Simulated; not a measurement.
Run report: C₃H₁₁AlFN (charge +1), single-point calculation

System: C₃H₁₁AlFN, charge +1, multiplicity 2.
Method: UKS BHLYP/def2-mTZVPP.

Some settings of this run were made unusual or wrong on purpose. The geometry was changed on purpose from one at this level: PBE0-D4/def2-TZVP.

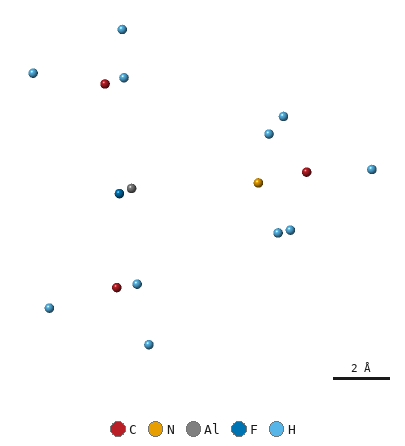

Fig. 1: The input geometry (stick view, seen on its broad side). Sticks are drawn by distance; a stretched bond gets none, so the picture shows separate pieces.

### The input
```yaml
crystal:
  periodic: [false, false, false]
  atoms:
    - {symbol: C, position_ang: [0.299095, -4.408677, -0.839635]}
    - {symbol: N, position_ang: [-0.321832, -1.647825, -2.644641]}
    - {symbol: Al, position_ang: [-0.289971, 2.274128, -0.308241]}
    - {symbol: C, position_ang: [3.633005, 2.498117, 1.107705]}
    - {symbol: C, position_ang: [-3.559008, 1.810507, 2.275628]}
    - {symbol: F, position_ang: [-0.845874, 4.194547, -3.394958]}
    - {symbol: H, position_ang: [2.441270, -4.155061, 0.397710]}
    - {symbol: H, position_ang: [0.266034, -6.394566, -2.107216]}
    - {symbol: H, position_ang: [-1.585822, -4.508741, 0.952943]}
    - {symbol: H, position_ang: [-2.241180, -1.860244, -3.690977]}
    - {symbol: H, position_ang: [1.250676, -1.385979, -4.276290]}
    - {symbol: H, position_ang: [4.089367, 0.858197, 3.008537]}
    - {symbol: H, position_ang: [5.434248, 2.394030, -0.310582]}
    - {symbol: H, position_ang: [4.111771, 4.866377, 2.080060]}
    - {symbol: H, position_ang: [-4.197457, 4.000369, 3.351931]}
    - {symbol: H, position_ang: [-3.228287, 0.213331, 3.976300]}
    - {symbol: H, position_ang: [-5.737198, 1.147601, 1.169241]}
basis:
  gaussian: {orbitals: def2-mTZVPP}
total_charge: 1
magnetization: {spin_polarized: true, initial_magnetization: 1}
hamiltonian: {xc: {name: BHLYP}}
scf: {lower_state_search: off}
```

Machine: 4 threads of Arm Neoverse V2, 23 GiB of memory available, shared host.

Launch command:
```bash
dft run in.yaml --threads 4 --pin off --events-out ev --progress --plain --max-ram 11315MiB
```

### Log
```
Functional definition: BHLYP
  name "BHLYP"
  cite "Becke, J. Chem. Phys. 98, 1372 (1993) doi:10.1063/1.464304"
  cite "Becke, Phys. Rev. A 38, 3098 (1988) doi:10.1103/PhysRevA.38.3098"
  cite "Lee, Yang & Parr, Phys. Rev. B 37, 785 (1988) doi:10.1103/PhysRevB.37.785"
  parameter a = 0.5
  exchange = (1 - a)*b88_x + a*exact_x
  correlation = lyp_c
these checks for a lower state are left out or cut short: stability, starts, cluster_reference, orbital_swaps, neighbouring_geometries, increment
1665 factors; integrals over basis functions are off by at most 7.2e-4 eV
mean field evaluation 1: about -13968.7525 eV, gradient 8.6e1 eV
mean field evaluation 2: about -13436.0971 eV, gradient 1.4e2 eV
mean field evaluation 4: about -13863.7565 eV, gradient 1.1e2 eV
mean field evaluation 8: about -14013.8744 eV, gradient 7.8e0 eV
mean field evaluation 16: about -14029.3311 eV, gradient 2.2e-1 eV
mean field evaluation 32: about -14029.4807 eV, gradient 3.4e-3 eV
mean field -14029.48087940 eV, -515.5739127942 hartree, gradient 2.5e-6 eV, S^2 9.514507; 0 other end points of the search recorded, 0 dependent functions left out
reference -14029.48127325 eV, -515.5739272679 hartree; 29, 28 occupied and 153, 154 virtual orbitals, 1665 factors
Total energy: -14029.48127325 eV, -515.5739272679 hartree
Checks for a lower state left out: stability, starts, cluster_reference, orbital_swaps, neighbouring_geometries, increment
```

### Outcome

- outcome: converged
- total energy: −14029.4813 eV
- ⟨S²⟩: 9.515
- wall time: 18 s (CPU time 68 s)
- peak memory: 0.71 GiB

### What went wrong

The input was spoiled on purpose: apart. The program still converged; that alone doesn't make its numbers results for the intended system. ⟨S²⟩ is 9.51 against 0.75 for a pure state: the solution is spin-contaminated.
